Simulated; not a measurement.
Nudged elastic band, with input and output: C2H10OSi

- system: C2H10OSi
- method: RKS PBE0-D4/def2-SVP

Figures and captions count atoms from 1; the log counts them from 0 in places.

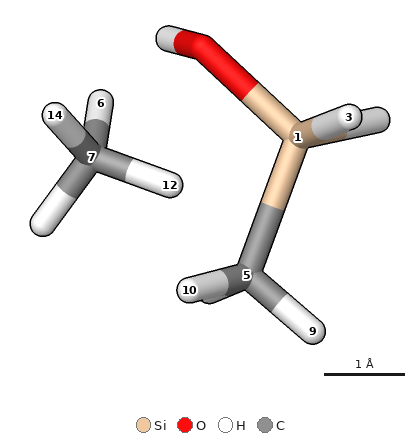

**Figure 1.** The starting structure (stick view, seen at a tilt; atoms are numbered from 1 in the order of the input). Bond lengths as drawn: C–H 1.09 Å, C–Si 1.86 Å, H–O 0.96 Å, H–Si 1.48 to 1.49 Å and O–Si 1.65 Å.

Input file:
```yaml
crystal:
  periodic: [false, false, false]
  atoms:
    - {symbol: Si, position_ang: [-1.610799, 0.260852, 0.135768]}
    - {symbol: O, position_ang: [-0.821224, 1.625012, 0.634587]}
    - {symbol: H, position_ang: [-1.496666, 0.268974, -1.343042]}
    - {symbol: H, position_ang: [-3.051081, 0.332858, 0.519460]}
    - {symbol: C, position_ang: [-0.870563, -1.294531, 0.843748]}
    - {symbol: H, position_ang: [1.552586, 1.060308, -0.519069]}
    - {symbol: C, position_ang: [2.186729, 0.357866, -1.059428]}
    - {symbol: H, position_ang: [-0.927336, 1.889542, 1.548656]}
    - {symbol: H, position_ang: [-1.396254, -2.172531, 0.457203]}
    - {symbol: H, position_ang: [0.184221, -1.381542, 0.573597]}
    - {symbol: H, position_ang: [-0.948488, -1.313796, 1.934010]}
    - {symbol: H, position_ang: [1.577430, -0.225368, -1.750217]}
    - {symbol: H, position_ang: [2.678239, -0.312086, -0.353442]}
    - {symbol: H, position_ang: [2.943107, 0.904746, -1.621930]}
basis:
  gaussian: {orbitals: def2-SVP}
hamiltonian: {xc: pbe0, dispersion: d4}
neb:
  images: 5
  climbing: true
  max_iterations: 40
  initial_path: idpp
  final_atoms:
    - {symbol: Si, position_ang: [-0.627327, -0.269303, -0.796721]}
    - {symbol: O, position_ang: [0.279518, 1.640154, 1.939065]}
    - {symbol: H, position_ang: [-1.378472, -0.808419, -1.966829]}
    - {symbol: H, position_ang: [-1.338344, 0.989166, -0.396539]}
    - {symbol: C, position_ang: [-0.679798, -1.479124, 0.624595]}
    - {symbol: H, position_ang: [0.657238, 2.519702, 2.006973]}
    - {symbol: C, position_ang: [1.123602, 0.153978, -1.293169]}
    - {symbol: H, position_ang: [-0.433748, 1.720862, 1.298036]}
    - {symbol: H, position_ang: [-1.708479, -1.713748, 0.907257]}
    - {symbol: H, position_ang: [-0.182432, -2.414258, 0.354828]}
    - {symbol: H, position_ang: [-0.171099, -1.056865, 1.494552]}
    - {symbol: H, position_ang: [1.660964, -0.739962, -1.619657]}
    - {symbol: H, position_ang: [1.656102, 0.581603, -0.440310]}
    - {symbol: H, position_ang: [1.142175, 0.876515, -2.112181]}
```

Hardware: 8 threads of Arm Neoverse V1, 23 GiB of memory available, shared host.

Launch command:
```bash
dft run in.yaml --threads 8 --pin off --events-out ev --progress --plain --max-ram 19148MiB
```

Log:
```
Functional definition: PBE0
  name "PBE0"
  cite "Adamo & Barone, J. Chem. Phys. 110, 6158 (1999) doi:10.1063/1.478522"
  cite "Perdew, Burke & Ernzerhof, Phys. Rev. Lett. 77, 3865 (1996) doi:10.1103/PhysRevLett.77.3865"
  parent pbe
  parameter a = 0.25
  parameter kappa = 0.804
  parameter beta = 0.06672455060314922
  exchange = (1 - a)*pbe_x(kappa = kappa, mu = beta*pi^2/3) + a*exact_x
  correlation = pbe_c(beta = beta)
1186 factors; integrals over basis functions are off by at most 6.4e-4 eV
mean field evaluation 1: about -12139.0898 eV, gradient 6.8e1 eV
mean field evaluation 2: about -12134.3090 eV, gradient 8.3e1 eV
mean field evaluation 4: about -12148.9829 eV, gradient 2.5e0 eV
mean field evaluation 8: about -12149.0036 eV, gradient 1.1e-1 eV
mean field -12149.00358052 eV, -446.4676466938 hartree, gradient 2.4e-5 eV, S^2 0.000000; 0 other end points of the search recorded, 0 dependent functions left out
the calculation of the forces begins
reference -12149.00361107 eV, -446.4676478163 hartree; 22, 22 occupied and 88, 88 virtual orbitals, 1186 factors
1185 factors; integrals over basis functions are off by at most 1.3e-3 eV
mean field evaluation 16: about -12137.7816 eV, gradient 6.9e1 eV
mean field -12148.19744363 eV, -446.4380217093 hartree, gradient 4.0e-5 eV, S^2 0.000000; 0 other end points of the search recorded, 0 dependent functions left out
[... from here on the field's lines of each further geometry are left out, up to the last ...]
WARN: NEB end point (image 0): max|allowed force component| = 4.612e-1 eV/Å (the criterion of neb.relax_end_points is 1.000e-2). That is over neb.f_tol: it is no minimum, so the barrier can be far off. Relax it first
WARN: NEB end point (image 6): max|allowed force component| = 3.299e-1 eV/Å (the criterion of neb.relax_end_points is 1.000e-2). That is over neb.f_tol: it is no minimum, so the barrier can be far off. Relax it first
NEB iter   1: max|band force component| = 5.372e0 eV/Å  barrier→ = 9.2775 eV  barrier← = 8.4863 eV  Δτ_max = 0.2000 Å  (181 SCF iters)
NEB iter   2: max|band force component| = 5.966e0 eV/Å  barrier→ = 7.4828 eV  barrier← = 6.6916 eV  Δτ_max = 0.2000 Å  (146 SCF iters)
NEB iter   3: max|band force component| = 5.449e0 eV/Å  barrier→ = 5.7805 eV  barrier← = 4.9893 eV  Δτ_max = 0.2000 Å  (147 SCF iters)
NEB iter   4: max|band force component| = 5.141e0 eV/Å  barrier→ = 4.6355 eV  barrier← = 3.8443 eV  Δτ_max = 0.1023 Å  (136 SCF iters)
NEB iter   5: max|band force component| = 3.414e0 eV/Å  barrier→ = 3.9394 eV  barrier← = 3.1482 eV  Δτ_max = 0.2000 Å  (132 SCF iters)
NEB iter   6: max|band force component| = 6.279e0 eV/Å  barrier→ = 2.9136 eV  barrier← = 2.1224 eV  Δτ_max = 0.1018 Å  (132 SCF iters)
NEB iter   7: max|band force component| = 1.401e0 eV/Å  barrier→ = 2.5170 eV  barrier← = 1.7258 eV  Δτ_max = 0.1998 Å  (122 SCF iters)
NEB iter   8: max|band force component| = 1.023e0 eV/Å  barrier→ = 2.7364 eV  barrier← = 1.9451 eV  Δτ_max = 0.1998 Å  (128 SCF iters)
NEB iter   9: max|band force component| = 6.447e-1 eV/Å  barrier→ = 2.5203 eV  barrier← = 1.7291 eV  Δτ_max = 0.1813 Å  (127 SCF iters)
NEB iter  10: max|band force component| = 5.917e-1 eV/Å  barrier→ = 2.3395 eV  barrier← = 1.5483 eV  Δτ_max = 0.1911 Å  (124 SCF iters)
NEB iter  11: max|band force component| = 1.701e0 eV/Å  barrier→ = 2.2809 eV  barrier← = 1.4897 eV  Δτ_max = 0.1028 Å  (123 SCF iters)
NEB iter  12: max|band force component| = 4.985e-1 eV/Å  barrier→ = 2.2231 eV  barrier← = 1.4319 eV  CI = image 3  Δτ_max = 0.1991 Å  (123 SCF iters)
NEB iter  13: max|band force component| = 6.787e-1 eV/Å  barrier→ = 2.0476 eV  barrier← = 1.2564 eV  CI = image 3  Δτ_max = 0.1050 Å  (132 SCF iters)
NEB iter  14: max|band force component| = 7.062e-1 eV/Å  barrier→ = 1.9588 eV  barrier← = 1.1676 eV  CI = image 3  Δτ_max = 0.0503 Å  (119 SCF iters)
NEB iter  15: max|band force component| = 6.704e-1 eV/Å  barrier→ = 1.9012 eV  barrier← = 1.1100 eV  CI = image 3  Δτ_max = 0.1000 Å  (118 SCF iters)
NEB iter  16: max|band force component| = 8.292e-1 eV/Å  barrier→ = 1.7834 eV  barrier← = 0.9922 eV  CI = image 3  Δτ_max = 0.1995 Å  (119 SCF iters)
NEB iter  17: max|band force component| = 1.617e0 eV/Å  barrier→ = 1.8632 eV  barrier← = 1.0720 eV  CI = image 2  Δτ_max = 0.2000 Å  (125 SCF iters)
NEB iter  18: max|band force component| = 1.611e0 eV/Å  barrier→ = 2.0432 eV  barrier← = 1.2520 eV  CI = image 2  Δτ_max = 0.2000 Å  (133 SCF iters)
NEB iter  19: max|band force component| = 2.883e0 eV/Å  barrier→ = 2.3047 eV  barrier← = 1.5135 eV  CI = image 2  Δτ_max = 0.1022 Å  (133 SCF iters)
NEB iter  20: max|band force component| = 1.626e0 eV/Å  barrier→ = 2.4115 eV  barrier← = 1.6203 eV  CI = image 2  Δτ_max = 0.1990 Å  (123 SCF iters)
NEB iter  21: max|band force component| = 1.270e0 eV/Å  barrier→ = 2.6345 eV  barrier← = 1.8433 eV  CI = image 2  Δτ_max = 0.1972 Å  (129 SCF iters)
NEB iter  22: max|band force component| = 1.166e0 eV/Å  barrier→ = 2.8554 eV  barrier← = 2.0642 eV  CI = image 2  Δτ_max = 0.2000 Å  (124 SCF iters)
NEB iter  23: max|band force component| = 3.408e-1 eV/Å  barrier→ = 2.8105 eV  barrier← = 2.0193 eV  CI = image 2  Δτ_max = 0.1928 Å  (124 SCF iters)
NEB iter  24: max|band force component| = 2.055e0 eV/Å  barrier→ = 2.7989 eV  barrier← = 2.0077 eV  CI = image 2  Δτ_max = 0.1012 Å  (120 SCF iters)
NEB iter  25: max|band force component| = 2.411e-1 eV/Å  barrier→ = 2.7856 eV  barrier← = 1.9944 eV  CI = image 2  Δτ_max = 0.1261 Å  (124 SCF iters)
NEB iter  26: max|band force component| = 2.491e-1 eV/Å  barrier→ = 2.7811 eV  barrier← = 1.9899 eV  CI = image 2  Δτ_max = 0.0651 Å  (124 SCF iters)
NEB iter  27: max|band force component| = 4.324e-1 eV/Å  barrier→ = 2.7781 eV  barrier← = 1.9869 eV  CI = image 2  Δτ_max = 0.0319 Å  (118 SCF iters)
NEB iter  28: max|band force component| = 8.556e-2 eV/Å  barrier→ = 2.7770 eV  barrier← = 1.9858 eV  CI = image 2  Δτ_max = 0.0656 Å  (119 SCF iters)
NEB iter  29: max|band force component| = 2.752e-1 eV/Å  barrier→ = 2.7766 eV  barrier← = 1.9854 eV  CI = image 2  Δτ_max = 0.0325 Å  (118 SCF iters)
the calculation of the forces begins
reference -12148.04767648 eV, -446.4325178683 hartree; 22, 22 occupied and 88, 88 virtual orbitals, 1188 factors
these checks for a lower state are left out or cut short: stability, starts, cluster_reference, orbital_swaps, neighbouring_geometries, increment
1188 factors; integrals over basis functions are off by at most 8.7e-4 eV
mean field -12146.26743228 eV, -446.3670951004 hartree, gradient 1.7e-6 eV, S^2 0.000000; 0 other end points of the search recorded, 0 dependent functions left out
the calculation of the forces begins
reference -12146.26745972 eV, -446.3670961088 hartree; 22, 22 occupied and 88, 88 virtual orbitals, 1188 factors
NEB iter  30: max|band force component| = 3.675e-2 eV/Å  barrier→ = 2.7762 eV  barrier← = 1.9850 eV  CI = image 2  CI's point: of a kind that is not told: the force calls were inconclusive, a negative curvature could not be distinguished from the path's own, the only one lies far off the path, or fixed occupations may fill a level only in part  Δτ_max = 0.0000 Å  (938 SCF iters)
```

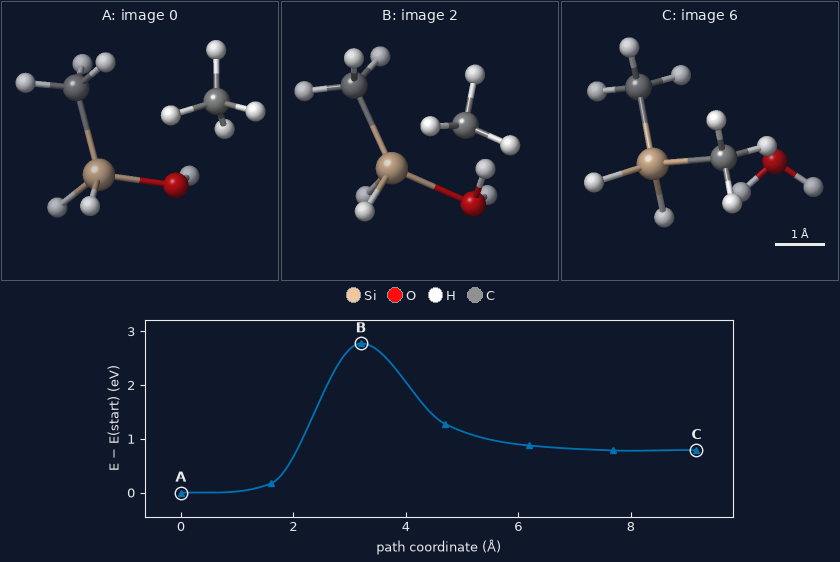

**Figure 2.** Images of the last band (counted from 0; ball-and-stick, seen at a tilt) above the energy along the path; the line is a cubic interpolation that uses the forces. The highest image is number 2, 2.776 eV above the start and 1.985 eV above the end (the climbing image); the end lies 0.791 eV above the start. The path is 9.17 Å long. The band converged in 30 iterations. The end points carry forces over 0.1 eV/Å, so they aren't fully relaxed minima and the barriers are approximate.

```
Total energy: -12146.40385601 eV, -446.3721085800 hartree
Atom 0 at    -0.852973     0.163846    -0.211443 Å, force    -0.003186    -0.001258    -0.023469 eV/Å
Atom 1 at    -0.373483     1.922548     0.369126 Å, force     0.011052    -0.015382     0.023751 eV/Å
Atom 2 at    -1.165032     0.257477    -1.664463 Å, force     0.000089    -0.002412     0.000611 eV/Å
Atom 3 at    -2.193862     0.416369     0.464813 Å, force    -0.005127     0.003607    -0.001035 eV/Å
Atom 4 at    -0.545740    -1.574994     0.458929 Å, force     0.004066     0.000827     0.006875 eV/Å
Atom 5 at     0.597470     1.446166     0.096346 Å, force    -0.000446    -0.001745     0.001693 eV/Å
Atom 6 at     1.367838     0.339266    -0.553453 Å, force    -0.002821     0.011113    -0.003765 eV/Å
Atom 7 at    -0.545538     2.132071     1.298509 Å, force    -0.003803     0.013847    -0.002376 eV/Å
Atom 8 at    -1.495447    -2.132737     0.418840 Å, force    -0.000666    -0.000347     0.000784 eV/Å
Atom 9 at     0.232614    -2.131905    -0.081521 Å, force     0.001977     0.001788    -0.000225 eV/Å
Atom 10 at    -0.249352    -1.520449     1.519964 Å, force     0.000620    -0.000365    -0.000324 eV/Å
Atom 11 at     1.291575    -0.273169    -1.464602 Å, force     0.002522    -0.005711    -0.001218 eV/Å
Atom 12 at     1.924012    -0.238036     0.201711 Å, force    -0.000590    -0.002960     0.003355 eV/Å
Atom 13 at     2.007818     1.193849    -0.852854 Å, force    -0.003687    -0.001002    -0.004656 eV/Å
Dipole moment:     0.188997     0.124440     0.380965 e Å
```

The last band as extended XYZ (Å, eV, eV/Å):
```
14
Properties=species:S:1:pos:R:3:forces:R:3 image=0 energy=-12149.18005
Si   -1.6108    0.2609    0.1358   -0.1974  -0.3155  -0.1908
O    -0.8212    1.6250    0.6346    0.3171   0.4612   0.0363
H    -1.4967    0.2690   -1.3430   -0.0099  -0.0238  -0.1368
H    -3.0511    0.3329    0.5195   -0.1539  -0.0098   0.0351
C    -0.8706   -1.2945    0.8437   -0.0736   0.0958  -0.0464
H     1.5526    1.0603   -0.5191   -0.1975   0.1809   0.1573
C     2.1867    0.3579   -1.0594    0.0005   0.0117   0.0100
H    -0.9273    1.8895    1.5487    0.0075   0.0523   0.1609
H    -1.3963   -2.1725    0.4572   -0.1293  -0.2317  -0.0950
H     0.1842   -1.3815    0.5736    0.2829  -0.0229  -0.0725
H    -0.9485   -1.3138    1.9340   -0.0152  -0.0100   0.2880
H     1.5774   -0.2254   -1.7502   -0.1672  -0.1553  -0.1800
H     2.6782   -0.3121   -0.3534    0.1296  -0.1818   0.1884
H     2.9431    0.9047   -1.6219    0.2065   0.1488  -0.1545
14
Properties=species:S:1:pos:R:3:forces:R:3 image=1 energy=-12149.00760
Si   -1.3739    0.2309   -0.0458   -0.1534   0.0439   0.0349
O    -0.6753    1.6886    0.4190   -0.1179  -0.0942   0.0807
H    -1.3257    0.2329   -1.5358   -0.0435   0.0183   0.0412
H    -2.7873    0.2829    0.4278   -0.1803  -0.0492  -0.0103
C    -0.6489   -1.3762    0.6165   -0.0371   0.0452   0.0223
H     1.1032    1.1222   -0.2654    0.1682  -0.0995  -0.0870
C     1.8379    0.4294   -0.6964    0.1363   0.0216  -0.0325
H    -0.7917    1.9757    1.3288   -0.0664  -0.0524   0.0159
H    -1.4550   -2.1278    0.5673    0.0115  -0.0050   0.0134
H     0.2013   -1.7618    0.0355   -0.0076   0.1121   0.0025
H    -0.3350   -1.3038    1.6695   -0.0253   0.0397   0.0233
H     1.3700   -0.1943   -1.4717    0.0312   0.0487  -0.0039
H     2.2372   -0.2178    0.0963    0.0920   0.0033  -0.0301
H     2.6431    1.0192   -1.1457    0.1922  -0.0324  -0.0705
14
Properties=species:S:1:pos:R:3:forces:R:3 image=2 energy=-12146.40383
Si   -0.8530    0.1638   -0.2114   -0.0032  -0.0013  -0.0235
O    -0.3735    1.9225    0.3691    0.0111  -0.0154   0.0238
H    -1.1650    0.2575   -1.6645    0.0001  -0.0024   0.0006
H    -2.1939    0.4164    0.4648   -0.0051   0.0036  -0.0010
C    -0.5457   -1.5750    0.4589    0.0041   0.0008   0.0069
H     0.5975    1.4462    0.0963   -0.0004  -0.0017   0.0017
C     1.3678    0.3393   -0.5535   -0.0028   0.0111  -0.0038
H    -0.5455    2.1321    1.2985   -0.0038   0.0138  -0.0024
H    -1.4954   -2.1327    0.4188   -0.0007  -0.0003   0.0008
H     0.2326   -2.1319   -0.0815    0.0020   0.0018  -0.0002
H    -0.2494   -1.5204    1.5200    0.0006  -0.0004  -0.0003
H     1.2916   -0.2732   -1.4646    0.0025  -0.0057  -0.0012
H     1.9240   -0.2380    0.2017   -0.0006  -0.0030   0.0034
H     2.0078    1.1938   -0.8529   -0.0037  -0.0010  -0.0047
14
Properties=species:S:1:pos:R:3:forces:R:3 image=3 energy=-12147.89930
Si   -0.6718   -0.0754   -0.3903    0.0842  -0.1223  -0.1000
O    -0.0863    2.5683    0.8432    0.1144   0.3374   0.1112
H    -1.2760    0.1877   -1.7300   -0.0403  -0.1260  -0.0568
H    -1.6017    0.5706    0.5900    0.2691   0.0914   0.0194
C    -0.6174   -1.8577    0.1778   -0.0237  -0.1127  -0.0481
H     0.5731    1.9120    0.5907   -0.0106   0.2127   0.1558
C     1.1958    0.2981   -0.5791   -0.0651  -0.0410  -0.0256
H    -0.5584    2.1361    1.5616   -0.0274   0.0695   0.0106
H    -1.5954   -2.3551    0.1479   -0.0421  -0.0926  -0.0225
H     0.1162   -2.4393   -0.3973   -0.0445  -0.1514  -0.0290
H    -0.2807   -1.8368    1.2293   -0.0205  -0.0688  -0.0514
H     1.4284   -0.2586   -1.5026    0.0736  -0.0681   0.0025
H     1.7974   -0.1653    0.2201   -0.0626   0.0482   0.0398
H     1.5767    1.3158   -0.7614   -0.2045   0.0235  -0.0058
14
Properties=species:S:1:pos:R:3:forces:R:3 image=4 energy=-12148.30216
Si   -0.6339   -0.1568   -0.5741   -0.0157   0.0041  -0.0099
O     0.3538    2.1475    1.8875    0.0316  -0.0185   0.0854
H    -1.3048    0.0190   -1.9024    0.0068  -0.0399  -0.0139
H    -1.4292    0.6683    0.3972    0.0264   0.0076  -0.0429
C    -0.6731   -1.9533   -0.0356   -0.0081  -0.0173  -0.0089
H     0.5195    2.4183    0.9793   -0.0058   0.0443   0.0110
C     1.1529    0.4174   -0.6861   -0.0095   0.0125  -0.0120
H    -0.5641    1.8568    1.8575    0.0114  -0.0031  -0.0014
H    -1.6936   -2.3642   -0.0390   -0.0090   0.0024   0.0076
H    -0.0559   -2.5649   -0.7126   -0.0187  -0.0173   0.0056
H    -0.2632   -2.0565    0.9812   -0.0011  -0.0037   0.0024
H     1.6645   -0.1652   -1.4683    0.0328  -0.0128   0.0049
H     1.6716    0.2538    0.2703   -0.0124   0.0374   0.0072
H     1.2554    1.4802   -0.9549   -0.0286   0.0044  -0.0349
14
Properties=species:S:1:pos:R:3:forces:R:3 image=5 energy=-12148.39462
Si   -0.6069   -0.0449   -0.7679   -0.0010   0.0054  -0.0048
O     0.2961    1.3328    2.2703   -0.0157  -0.0205   0.0016
H    -1.2319   -0.0512   -2.1300    0.0026  -0.0069  -0.0070
H    -1.4559    0.8685    0.0722    0.0015   0.0077  -0.0122
C    -0.6381   -1.7759   -0.0415    0.0007   0.0060   0.0050
H     0.4927    2.0836    1.6992    0.0035  -0.0027   0.0121
C     1.1496    0.6129   -0.8625   -0.0021   0.0045  -0.0091
H    -0.6305    1.1566    2.0703    0.0085  -0.0174   0.0083
H    -1.6611   -2.1800   -0.0001   -0.0003   0.0061   0.0078
H    -0.0297   -2.4592   -0.6551   -0.0011   0.0007   0.0093
H    -0.2234   -1.7738    0.9785    0.0002   0.0102   0.0066
H     1.7636   -0.0140   -1.5277    0.0040  -0.0033  -0.0003
H     1.5961    0.6013    0.1432   -0.0010   0.0103  -0.0036
H     1.1794    1.6436   -1.2489    0.0000  -0.0001  -0.0137
14
Properties=species:S:1:pos:R:3:forces:R:3 image=6 energy=-12148.38884
Si   -0.4863    0.0109   -0.9296   -0.0328   0.0482   0.0398
O    -0.1745    0.7823    2.4261    0.1010  -0.3299  -0.0060
H    -1.0140   -0.0920   -2.3206   -0.0473  -0.0126  -0.1333
H    -1.4010    0.9586   -0.2123   -0.0766   0.0815   0.0598
C    -0.5467   -1.6535   -0.0853    0.0189   0.1003  -0.0597
H     0.0720    1.5941    2.8745   -0.0007   0.1566  -0.0384
C     1.2394    0.7272   -0.9453   -0.0938  -0.0613  -0.0044
H    -0.8105    1.0483    1.7546   -0.0887   0.1221  -0.0314
H    -1.5613   -2.0579   -0.0791   -0.2713  -0.1096   0.0016
H     0.0993   -2.3707   -0.5980    0.1701  -0.1920  -0.1340
H    -0.2061   -1.5611    0.9489    0.0782   0.0650   0.2839
H     1.9259    0.0728   -1.4883    0.1849  -0.1724  -0.1415
H     1.6046    0.8329    0.0790    0.0509   0.0408   0.2932
H     1.2593    1.7087   -1.4244    0.0073   0.2631  -0.1295
```

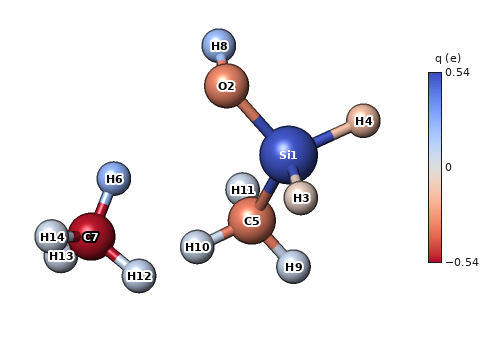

**Figure 3.** Mulliken charges, as the colour of each atom (ball-and-stick view, seen at a tilt; atoms are numbered from 1 in the order of the input; Mulliken charges depend strongly on the basis). By element: Si +0.51, O −0.31, H −0.15 to +0.24 and C −0.52 to −0.33 e.

Results in brief:

- outcome: converged
- barrier, forward: 2.776 eV
- barrier, backward: 1.985 eV
- dipole moment (one image of the band): 2.13 D
- wall time: 2.6 min (CPU time 17 min)
- peak memory: 0.54 GiB
